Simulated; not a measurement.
## The hydrogen interstitial H_i (bond centre, by Cl) in NaCl (Fm-3m) at charge +1

How does the lattice of NaCl (Fm-3m) respond to H_i (bond centre, by Cl) at charge +1, and which states lie at the filling edge? The model is a cell of 54 host atoms with 1 H put in.

Calculated with an electronic-structure code; plane-wave PAW DFT, PBEsol; relaxation and single points of a defect supercell at fixed charge in a uniform background.

### Step 1. Starting point

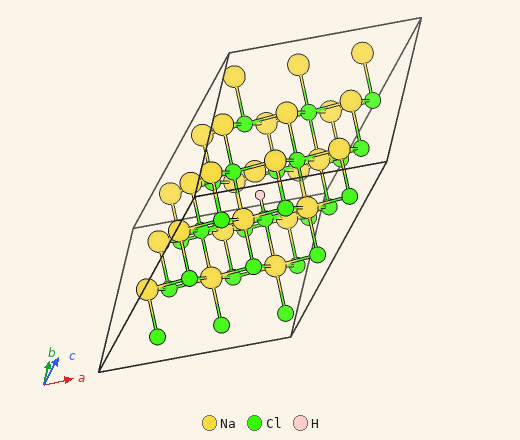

The cell as given, from a free direction (sodium yellow, chlorine green, hydrogen pink).

The cell holds 55 atoms: 27 Na, 27 Cl and 1 H. Its edges and angles: a = 11.883 Å, b = 11.883 Å, c = 11.883 Å, α = 60.0°, β = 60.0°, γ = 60.0°. It derives from NaCl (space group Fm-3m). Nearest the centre at fractional (0.417, 0.583, 0.583): H55 at 0.00 Å, Cl28 at 1.40 Å, Na35 at 1.40 Å, Na51 at 3.13 Å, Na47 at 3.13 Å, Na29 at 3.13 Å, Na33 at 3.13 Å, Cl16 at 3.13 Å. The cell carries charge +1.

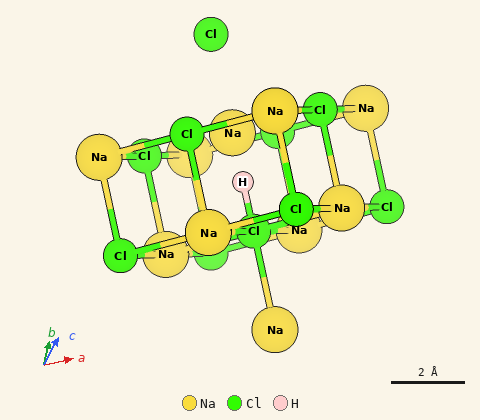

The atoms within 5 Å of the centre. Bonds to atoms that aren't drawn are left out.

The host's dielectric constants go in as inputs: 2.56 for the electrons alone, 6.02 with the ions, from a response run on this crystal (DFPT, PBEsol) at that run's own cell.

The cell's shortest repeat is 11.9 Å.

### Step 2. Geometry, PBEsol

Each atom starts 0.05 Å or so off its site in a random direction: a symmetric start keeps its symmetry, and would miss off-centre moves and Jahn–Teller distortions. Forces are taken at one point at (¼, ¼, ¼). The cell holds 1 electron fewer than the neutral one, with a uniform background that keeps it neutral on the whole.

The input, qp1.relax/input.yaml:

```yaml
crystal:
  lattice:
    - [0.0, 8.4028819, 8.4028819]
    - [8.4028819, 0.0, 8.4028819]
    - [8.4028819, 8.4028819, 0.0]
  atoms:
    - { symbol: Na, position: [0.0, 0.0, 0.0] }
    - { symbol: Cl, position: [0.16666667, 0.16666667, 0.16666667] }
    - { symbol: Na, position: [0.0, 0.0, 0.33333333] }
    - { symbol: Cl, position: [0.16666667, 0.16666667, 0.5] }
    - { symbol: Na, position: [0.0, 0.0, 0.66666667] }
    - { symbol: Cl, position: [0.16666667, 0.16666667, 0.83333333] }
    - { symbol: Na, position: [0.0, 0.33333333, 0.0] }
    - { symbol: Cl, position: [0.16666667, 0.5, 0.16666667] }
    - { symbol: Na, position: [0.0, 0.33333333, 0.33333333] }
    - { symbol: Cl, position: [0.16666667, 0.5, 0.5] }
    - { symbol: Na, position: [0.0, 0.33333333, 0.66666667] }
    - { symbol: Cl, position: [0.16666667, 0.5, 0.83333333] }
    - { symbol: Na, position: [0.0, 0.66666667, 0.0] }
    - { symbol: Cl, position: [0.16666667, 0.83333333, 0.16666667] }
    - { symbol: Na, position: [0.0, 0.66666667, 0.33333333] }
    - { symbol: Cl, position: [0.16666667, 0.83333333, 0.5] }
    - { symbol: Na, position: [0.0, 0.66666667, 0.66666667] }
    - { symbol: Cl, position: [0.16666667, 0.83333333, 0.83333333] }
    - { symbol: Na, position: [0.33333333, 0.0, 0.0] }
    - { symbol: Cl, position: [0.5, 0.16666667, 0.16666667] }
    - { symbol: Na, position: [0.33333333, 0.0, 0.33333333] }
    - { symbol: Cl, position: [0.5, 0.16666667, 0.5] }
    - { symbol: Na, position: [0.33333333, 0.0, 0.66666667] }
    - { symbol: Cl, position: [0.5, 0.16666667, 0.83333333] }
    - { symbol: Na, position: [0.33333333, 0.33333333, 0.0] }
    - { symbol: Cl, position: [0.5, 0.5, 0.16666667] }
    - { symbol: Na, position: [0.33333333, 0.33333333, 0.33333333] }
    - { symbol: Cl, position: [0.5, 0.5, 0.5] }
    - { symbol: Na, position: [0.33333333, 0.33333333, 0.66666667] }
    - { symbol: Cl, position: [0.5, 0.5, 0.83333333] }
    - { symbol: Na, position: [0.33333333, 0.66666667, 0.0] }
    - { symbol: Cl, position: [0.5, 0.83333333, 0.16666667] }
    - { symbol: Na, position: [0.33333333, 0.66666667, 0.33333333] }
    - { symbol: Cl, position: [0.5, 0.83333333, 0.5] }
    - { symbol: Na, position: [0.33333333, 0.66666667, 0.66666667] }
    - { symbol: Cl, position: [0.5, 0.83333333, 0.83333333] }
    - { symbol: Na, position: [0.66666667, 0.0, 0.0] }
    - { symbol: Cl, position: [0.83333333, 0.16666667, 0.16666667] }
    - { symbol: Na, position: [0.66666667, 0.0, 0.33333333] }
    - { symbol: Cl, position: [0.83333333, 0.16666667, 0.5] }
    - { symbol: Na, position: [0.66666667, 0.0, 0.66666667] }
    - { symbol: Cl, position: [0.83333333, 0.16666667, 0.83333333] }
    - { symbol: Na, position: [0.66666667, 0.33333333, 0.0] }
    - { symbol: Cl, position: [0.83333333, 0.5, 0.16666667] }
    - { symbol: Na, position: [0.66666667, 0.33333333, 0.33333333] }
    - { symbol: Cl, position: [0.83333333, 0.5, 0.5] }
    - { symbol: Na, position: [0.66666667, 0.33333333, 0.66666667] }
    - { symbol: Cl, position: [0.83333333, 0.5, 0.83333333] }
    - { symbol: Na, position: [0.66666667, 0.66666667, 0.0] }
    - { symbol: Cl, position: [0.83333333, 0.83333333, 0.16666667] }
    - { symbol: Na, position: [0.66666667, 0.66666667, 0.33333333] }
    - { symbol: Cl, position: [0.83333333, 0.83333333, 0.5] }
    - { symbol: Na, position: [0.66666667, 0.66666667, 0.66666667] }
    - { symbol: Cl, position: [0.83333333, 0.83333333, 0.83333333] }
    - { symbol: H, position: [0.416667, 0.583333, 0.583333] }
  host:
    repeats: [3, 3, 3]
    atoms:
      - { symbol: Na, position: [0.0, 0.0, 0.0] }
      - { symbol: Cl, position: [0.5, 0.5, 0.5] }
total_charge: 1
basis:
  ecutwfc: 420
  xc_grid: 2
hamiltonian:
  xc: pbesol
  pseudopotentials: { kind: paw, paw: { folder: soft_1 }, xc_functional: pbe }
kpoints:
  mp_grid: { grid: [1, 1, 1], shift: [0.25, 0.25, 0.25] }
scf:
  occupations: { method: fixed }
  max_iter: 80
output:
  forces: true
  charged_corrections:
    epsilon: 2.56
    static_epsilon: 6.02
    defect_position: [0.416667, 0.583333, 0.583333]
relax:
  f_tol: 0.02
  max_steps: 80
  random_displacement: { amplitude: 0.05, seed: 5133 }
checkpoint:
  write: "../qp1.relax.run"
  compress: false
  write_wavefunctions: true
  write_every: 100000
```

On the command line:

```
> dft run input.yaml --threads 4 --pin off --max-ram 7536MiB --backend cpu --events-out ev --progress --plain --runs-dir out
```

Numbers of over 12 decimals in the logs are rounded to 6 here.

The program printed:

```text
[... repeated set-up lines and file paths are left out, and long positions are rounded to six places ...]
Engine: dft, x86_64-unknown-linux-gnu
Pseudopotentials: kind: paw
Pseudopotential: Na, paw, valence charge 9, recommended cutoff 420 eV (normal), soft_1/Na.paw
Pseudopotential: Cl, paw, valence charge 7, recommended cutoff 420 eV (normal), soft_1/Cl.paw
Pseudopotential: H, paw, valence charge 1, recommended cutoff 420 eV (normal), soft_1/H.paw
Functional definition: PBEsol
  exchange = pbesol_x
  correlation = pbesol_c
Crystal: 55 atoms, lattice volume = 1186.628 Å³
Basis set: ecut = 420 eV, 23289 PW (Γ), exchange–correlation on 160×160×160 points (8 copies of the dense FFT grid, shifted against one another)
Bands: 271, of which v1, the nominal top of the filled ones, is band 216 counted from 1 (215 counted from 0)
Symmetry: 1 space group operations
k-points: 1
Non-local potential: Na, projectors of the file, l = 0: 3, l = 1: 2, l = 2: 1
Non-local potential: Cl, projectors of the file, l = 0: 2, l = 1: 2, l = 2: 1
Non-local potential: H, projectors of the file, l = 0: 2, l = 1: 1
PAW form: soft (Blöchl's): semilocal exchange-correlation on the pseudo side does not see the compensation charge
PAW frozen core: Na, regenerated for the run's functional, and the local potential with it (the file was generated under x = pbe(κ = 0.804, μ = 0.219515), c = pbe(β = 0.066725))
PAW frozen core: Cl, regenerated for the run's functional, and the local potential with it (the file was generated under x = pbe(κ = 0.804, μ = 0.219515), c = pbe(β = 0.066725))
PAW one-centre angular grid: Na, 110 points (default); XC on 64 Gauss nodes
PAW one-centre angular grid: Cl, 110 points (default); XC on 64 Gauss nodes
PAW one-centre angular grid: H, 110 points (default); XC on 64 Gauss nodes
Initial density: superposition of atomic densities (chi_scale 0.1, normalization cell, long waves kept (reshape's long-wave potential 0.03 eV rms))
Initial wavefunctions: pseudopotential atomic-orbital guess
Functional: x = pbesol(κ = 0.804, μ = 0.123457), c = pbesol(β = 0.046)
SCF iter   1: F=—  HF=-68633.433973 eV  |F-HF|=—  |Δ(HF+E_count)|=         —  Δρ=7.81e-2  dr2=6.13e1  ethr=3.10e-3  ⟨swp⟩=5.0  Hψ=781  notcnv=0  defer=53
preconditioner: auto → Resta (q_TF=auto, 2.305 Å⁻¹)  ε∞=2.9  [insulator: Δε(μ)=3.966 eV  Ē_g=11.513 eV  n_scr=258 (ndim 8)  ℏωp=15.8 eV  f_vac=0.000  ε∞_Penn≈2.9]
SCF iter   2: F=—  HF=-68607.204441 eV  |F-HF|=—  |Δ(HF+E_count)|=    2.62e1  Δρ=2.50e-2  dr2=9.55e0  ethr=3.10e-3  ⟨swp⟩=3.0  Hψ=513  notcnv=0  defer=53
SCF iter   3: F=—  HF=-68603.263698 eV  |F-HF|=—  |Δ(HF+E_count)|=    3.94e0  Δρ=7.75e-3  dr2=1.07e0  ethr=2.21e-3  ⟨swp⟩=3.0  Hψ=478  notcnv=0  defer=53
SCF iter   4: F=—  HF=-68602.919731 eV  |F-HF|=—  |Δ(HF+E_count)|=   3.44e-1  Δρ=1.26e-3  dr2=2.58e-2  ethr=2.48e-4  ⟨swp⟩=3.0  Hψ=379  notcnv=0  defer=53
SCF iter   5: F=—  HF=-68602.931544 eV  |F-HF|=—  |Δ(HF+E_count)|=   1.18e-2  Δρ=6.39e-4  dr2=3.70e-3  ethr=5.96e-6  ⟨swp⟩=3.0  Hψ=587  notcnv=0  defer=53
SCF iter   6: F=—  HF=-68602.933285 eV  |F-HF|=—  |Δ(HF+E_count)|=   1.74e-3  Δρ=8.37e-5  dr2=8.83e-5  ethr=8.57e-7  ⟨swp⟩=3.0  Hψ=490  notcnv=0  defer=53
SCF iter   7: F=—  HF=-68602.933446 eV  |F-HF|=—  |Δ(HF+E_count)|=   1.60e-4  Δρ=2.59e-5  dr2=6.00e-6  ethr=2.31e-9  ⟨swp⟩=5.0  Hψ=916  notcnv=0
SCF iter   8: F=-68602.933450 eV  HF=-68602.933450 eV  |F-HF|=9.39e-8  |Δ(HF+E_count)|=   3.58e-6  Δρ=5.53e-6  dr2=4.33e-7  ethr=1.39e-9  ⟨swp⟩=3.0  Hψ=822  notcnv=0
SCF 1 converged in 8 iterations: F = -68602.933450 eV  dr2 = 4.33e-7
  greatest PAW one-centre occupation: 0.999 electrons in one spin orbital (limit 2), on the Na atom at site 14 (counted from 0), in its partial waves of l = 0
relax step   1: F+E_penalty+E_count = -68602.93344963 eV  Δ(F+E_penalty+E_count) = +0.000e0 eV  max|allowed force component| = 6.105e0 eV/Å  Δτ_max = 0.0000 Å  (8 SCF iters, dr2 threshold 1.00e-5 eV, accepted)
[... the SCF cycles and remarks between the steps are left out from here to the last step ...]
relax step   2: F+E_penalty+E_count = -68604.19601836 eV  Δ(F+E_penalty+E_count) = -1.263e0 eV  max|allowed force component| = 3.982e0 eV/Å  Δτ_max = 0.1946 Å  (5 SCF iters, dr2 threshold 1.00e-4 eV, accepted)
relax step   3: F+E_penalty+E_count = -68604.83682715 eV  Δ(F+E_penalty+E_count) = -6.408e-1 eV  max|allowed force component| = 1.143e0 eV/Å  Δτ_max = 0.1637 Å  (5 SCF iters, dr2 threshold 1.00e-4 eV, accepted)
relax step   4: F+E_penalty+E_count = -68605.06466319 eV  Δ(F+E_penalty+E_count) = -2.278e-1 eV  max|allowed force component| = 3.655e-1 eV/Å  Δτ_max = 0.1949 Å  (4 SCF iters, dr2 threshold 1.00e-4 eV, accepted)
relax step   5: F+E_penalty+E_count = -68605.15362783 eV  Δ(F+E_penalty+E_count) = -8.896e-2 eV  max|allowed force component| = 4.487e-1 eV/Å  Δτ_max = 0.1952 Å  (5 SCF iters, dr2 threshold 1.10e-5 eV, accepted)
relax step   6: F+E_penalty+E_count = -68605.23069478 eV  Δ(F+E_penalty+E_count) = -7.707e-2 eV  max|allowed force component| = 4.171e-1 eV/Å  Δτ_max = 0.2000 Å  (5 SCF iters, dr2 threshold 2.06e-5 eV, accepted)
relax step   7: F+E_penalty+E_count = -68605.32843814 eV  Δ(F+E_penalty+E_count) = -9.774e-2 eV  max|allowed force component| = 3.582e-1 eV/Å  Δτ_max = 0.1954 Å  (4 SCF iters, dr2 threshold 1.00e-4 eV, accepted)
relax step   8: F+E_penalty+E_count = -68605.45956465 eV  Δ(F+E_penalty+E_count) = -1.311e-1 eV  max|allowed force component| = 2.165e-1 eV/Å  Δτ_max = 0.1980 Å  (5 SCF iters, dr2 threshold 9.46e-5 eV, accepted)
relax step   9: F+E_penalty+E_count = -68605.57064590 eV  Δ(F+E_penalty+E_count) = -1.111e-1 eV  max|allowed force component| = 2.857e-1 eV/Å  Δτ_max = 0.1957 Å  (5 SCF iters, dr2 threshold 1.71e-5 eV, accepted)
relax step  10: F+E_penalty+E_count = -68605.62967607 eV  Δ(F+E_penalty+E_count) = -5.903e-2 eV  max|allowed force component| = 8.689e-2 eV/Å  Δτ_max = 0.2000 Å  (5 SCF iters, dr2 threshold 2.98e-5 eV, accepted)
relax step  11: F+E_penalty+E_count = -68605.63542916 eV  Δ(F+E_penalty+E_count) = -5.753e-3 eV  max|allowed force component| = 4.862e-3 eV/Å  Δτ_max = 0.0841 Å  (6 SCF iters, dr2 threshold 6.98e-7 eV, accepted)
iter 1 solved again at ethr=1.97e-11 eV; its pass at ethr=3.10e-3 eV (dr2=8.51e-8 eV) is discarded
SCF iter   1: F=—  HF=-68605.635258 eV  |F-HF|=—  |Δ(HF+E_count)|=         —  Δρ=2.66e-6  dr2=8.58e-8  ethr=1.97e-11  ⟨swp⟩=2.0  Hψ=717  notcnv=0  defer=52
SCF iter   2: F=—  HF=-68605.635429 eV  |F-HF|=—  |Δ(HF+E_count)|=   1.71e-4  Δρ=1.22e-6  dr2=1.56e-8  ethr=1.97e-11  ⟨swp⟩=5.0  Hψ=975  notcnv=0
SCF iter   3: F=-68605.635429 eV  HF=-68605.635429 eV  |F-HF|=7.65e-9  |Δ(HF+E_count)|=   1.55e-8  Δρ=6.28e-7  dr2=4.10e-9  ethr=3.61e-12  ⟨swp⟩=2.0  Hψ=647  notcnv=0
SCF 12 converged in 3 iterations: F = -68605.635429 eV  dr2 = 4.10e-9
relax step  12: F+E_penalty+E_count = -68605.63542919 eV  Δ(F+E_penalty+E_count) = -2.298e-8 eV  max|allowed force component| = 4.967e-3 eV/Å  Δτ_max = 0.0000 Å  (3 SCF iters, accepted)
NSCF: frozen V_eff on 1 k-points
the band table was solved once a step of the walk had ended and its energy, with any forces and stress, was formed, with the checks that follow a solve (1315 applications of the Hamiltonian). They found nothing against the state; [...]
SCF converged after 3 iterations
Free energy (F): -68605.635429 eV
Harris-Foulkes:  -68605.635429 eV  (|F-HF|=7.65e-9)
Internal energy: -68605.635429 eV  (E = F + TS)
E sigma→0 (E₀):  -68605.635429 eV
Fermi energy:    1.184304 eV
--- Per-component energies (eV) ---
  E_band       = -6268.442442
  E_kinetic    = 7209.015112
  E_local      = -45135.138513  (includes V_loc(G=0)·N_el)
  E_nonlocal   = 8380.223218
  E_hartree    = 15216.476533
  E_xc         = -3876.426742
  E_vxc        = -4431.976024  (∫ρ·V_xc dr)
  E_paw        = -24979.870832  (= ΣΔE_a)
  E_vpaw       = -2723.522274  (= ΣTr[D̂ρ^β])
  E_aug_tail   = 0.002945  (compensation charges beyond the density's cutoff)
  E_ewald      = -25423.511553
  E_core_change = 3.594402  (= ΣΔE_core)
  E_smearing   = -0.000000  (= −TS)
  E_closure    = 0.000000  (closes the sum)
  E_deformation_potential = 10.236848  (in the stress; not in F)
  Σ components = -68605.635429   (vs F -68605.635429, Δ=0.00e0)
--- Forces (eV/Å), atoms counted from 1 ---
  atom   1  Na    -0.00083179     0.00035085    -0.00042463
  atom   2  Cl    -0.00011863     0.00027614    -0.00001410
  [... 9 atoms left out ...]
  atom  12  Cl     0.00030815    -0.00001536    -0.00130295
  [... 15 atoms left out ...]
  atom  28  Cl     0.00377840    -0.00322475     0.00416548
  atom  29  Na    -0.00093838     0.00004605     0.00104224
  atom  30  Cl     0.00025429    -0.00024777     0.00101421
  [... 2 atoms left out ...]
  atom  33  Na    -0.00011691     0.00117438     0.00001130
  atom  34  Cl     0.00055170     0.00354815     0.00115715
  atom  35  Na    -0.00093230     0.00044239    -0.00280770
  [... 11 atoms left out ...]
  atom  47  Na     0.00024573    -0.00124968     0.00019878
  [... 3 atoms left out ...]
  atom  51  Na    -0.00342360     0.00020929     0.00043501
  [... 3 atoms left out ...]
  atom  55  H      0.00474875    -0.00051789     0.00496745
  max |Σ_I F_I| component: 4.01e-6 eV/Å
--- Charged-cell corrections in eV (Makov–Payne, q = +1.000 e, ε = 6.020) ---
  F (periodic)     = -68605.635429  (uncorrected; the corrections below are reported, never added to it)
  E_corr1          = +0.326282  (monopole, q²α_M/2εL)
  F Makov-Payne    = -68605.309147  (F + E_corr1; no measured alignment; for a localised charge, not one spread in a band: unchecked)
  no potential alignment in this run, which stands beside a crystal: run the host's input off dft write-host-input, and read the two finished runs by dft place-levels (neither reads a slab, a wire or a sheet, whose cell leaves a vacuum)
--- Band table (eV) ---
  k-point 0: bands = ["-47.5535", "-47.5533", "-47.4895", "-47.4893", [... 263 left out ...] "10.9791", "11.0694", "11.0989", "11.1156"]
--- Relaxed structure (12 steps of the walk, 12 accepted, 0 SCFs on fresh bases) ---
  F+E_penalty+E_count = -68605.63542919 eV   max|allowed force component| = 4.967e-3 eV/Å
  atoms:
    - { symbol: Na, position: [-0.001348, 0.002631, 0.001343] }
    - { symbol: Cl, position: [0.164865, 0.163169, 0.167456] }
    [... 9 atoms left out ...]
    - { symbol: Cl, position: [0.160436, 0.492503, 0.839436] }
    [... 15 atoms left out ...]
    - { symbol: Cl, position: [0.499035, 0.531620, 0.501808] }
    - { symbol: Na, position: [0.324343, 0.326002, 0.675617] }
    - { symbol: Cl, position: [0.494228, 0.500021, 0.835629] }
    [... 2 atoms left out ...]
    - { symbol: Na, position: [0.326243, 0.673785, 0.328889] }
    - { symbol: Cl, position: [0.498193, 0.796434, 0.500943] }
    - { symbol: Na, position: [0.297072, 0.665315, 0.702814] }
    [... 11 atoms left out ...]
    - { symbol: Na, position: [0.671254, 0.328776, 0.673882] }
    [... 3 atoms left out ...]
    - { symbol: Na, position: [0.700049, 0.665184, 0.299875] }
    [... 3 atoms left out ...]
    - { symbol: H, position: [0.498626, 0.663509, 0.501415] }
```

Run time: 74 s. Hardware: 4 threads of Intel Xeon Platinum 8375C at 2.90GHz (Ice Lake), shared host; peak memory 2 GiB.

Step by step:

```
step  energy less that of the first step (eV)  largest force component (eV/Å)
   1                                   0.0000                          6.1054
   2                                  -1.2626                          3.9819
   3                                  -1.9034                          1.1428
   4                                  -2.1312                          0.3655
   5                                  -2.2202                          0.4487
   6                                  -2.2972                          0.4171
   7                                  -2.3950                          0.3582
   8                                  -2.5261                          0.2165
   9                                  -2.6372                          0.2857
  10                                  -2.6962                          0.0869
  11                                  -2.7020                          0.0049
  12                                  -2.7020                          0.0050
```

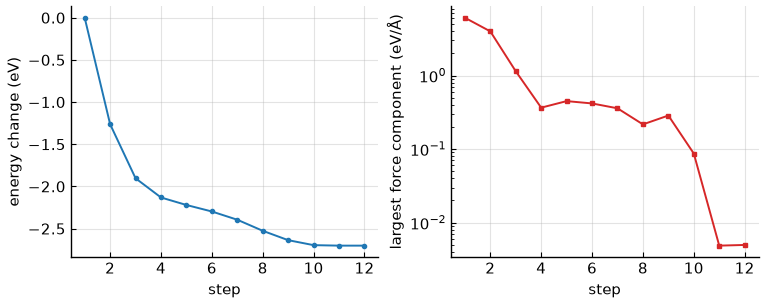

Energy and largest force along the relaxation.

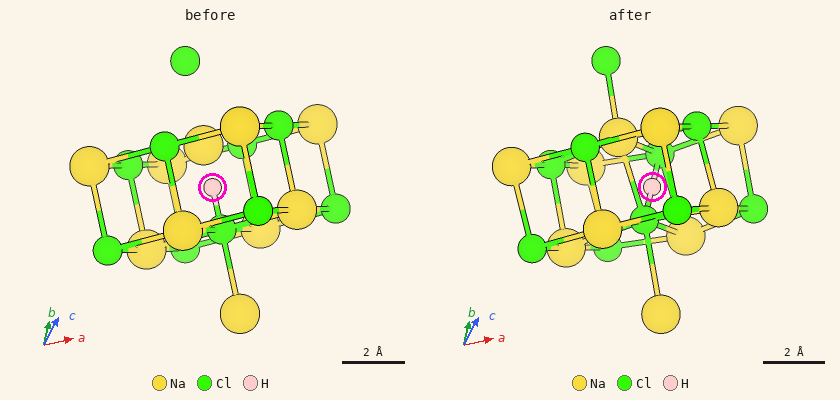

Before and after: the atoms that start within 5 Å of the centre. H55, which moves most, is ringed if it is among them. Bonds to atoms that aren't drawn are left out.

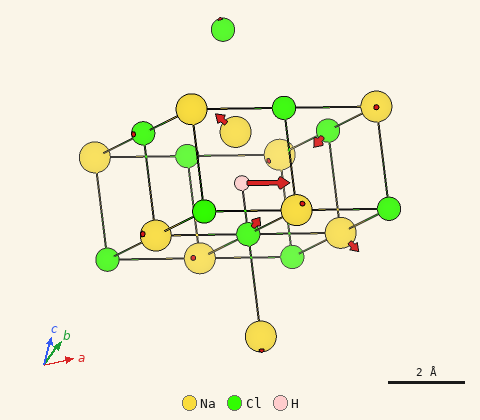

Displacements in the relaxation from the typed sites near the centre, scaled, the mean shift taken out; the longest in the cell stands for 1.36 Å. Bonds to atoms that aren't drawn are left out.

The atoms that moved most (Å, from the sites as typed, ahead of the random displacement, the mean shift of all atoms taken out):

```
atom      dx      dy      dz  length
 H55  -0.011   0.001   1.362   1.362
Cl34  -0.299  -0.007  -0.325   0.442
Na35   0.296  -0.001  -0.316   0.433
Na51  -0.290   0.000   0.268   0.395
Cl28   0.284   0.007   0.257   0.383
Na29   0.017   0.000  -0.137   0.138
Na23   0.111   0.000  -0.039   0.118
Cl12  -0.009  -0.001  -0.116   0.116
```

The largest force component ends at 0.0050 eV/Å, within the tolerance of 0.02 eV/Å. The energy fell by 2.70 eV, counted from the randomly displaced start.

Neighbours of H55 at the end:

```
atom  distance (Å)
Cl28         1.563
Cl34         1.574
Na35         2.394
Na51         2.394
Cl30         3.425
Cl46         3.426
Cl16         3.426
Cl32         3.427
Na33         3.481
Na47         3.482
```

Among the atoms that came to bonding distance: Cl34–H55 1.57 Å (from 3.13).

(Continued in part 2 of 2.)

[Logs are printed without paths, hosts, clocks, repeated set-up lines and the standing remarks that a program may print on its own settings, such as how far it seeks lower states.]

[Hosts, paths, dates, database ids (printed as entryN), source tags and the programs' standing remarks are cut or masked in the printed files.]

[A defect's name tells the site on which it was built; relaxed atoms can leave that site.]

[For some hosts the program warned that the k-mesh of the response run may be too coarse for force constants and the static dielectric constant; such warnings are not shown here.]
